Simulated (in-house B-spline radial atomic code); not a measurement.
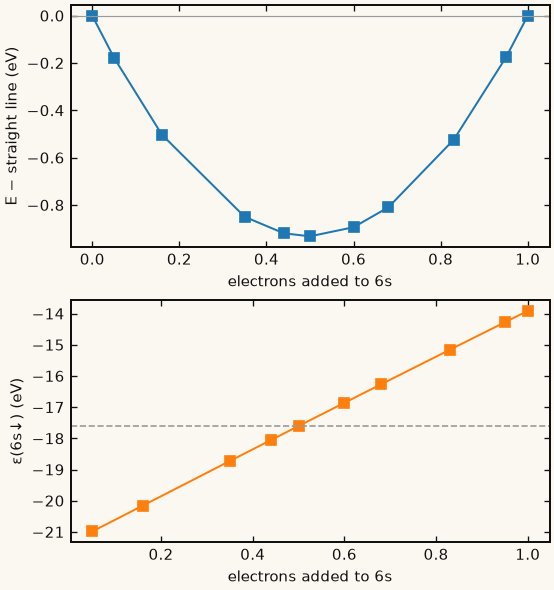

The occupation of the 6s shell is varied from Tl²⁺ ([Xe] 4f14 5d10 6s1 (high spin)) to Tl⁺ ([Xe] 4f14 5d10 6s2), with spherical fractional occupations. The plot shows the total energy less the straight line between the end points, and the eigenvalue of 6s↓ (the dashed line is minus the energy to take the whole electron out). The values are computed.

Was this Hartree-Fock or a semilocal functional, and how does the plot tell?

Answer. It was a semilocal functional (LDA, GGA or meta-GGA): non-relativistic PBEsol, spin-polarised, spherical fractional occupations, point nucleus, basis-set limit, computed with an in-house B-spline radial code. The curve is convex (below the straight line), with the largest deviation among the points computed, −0.93 eV, at 0.5. The end points differ by 17.6 eV, the energy to take the electron out. The eigenvalue, which is the slope of the energy (Janak's theorem), moves from −21.0 eV at 0.05 to −13.9 eV at 1; for a straight line it would stay constant, and a parabola would sag by an eighth of this change, scaled to a whole electron, 0.93 eV. Convexity is the delocalisation error: fractional charges are too low in energy. For an s shell Hartree-Fock would as a rule bend the other way.

Timing: 11 timed runs behind this took 0.12 to 0.22 s of wall time each (median 0.12 s), on one thread (processor not recorded).
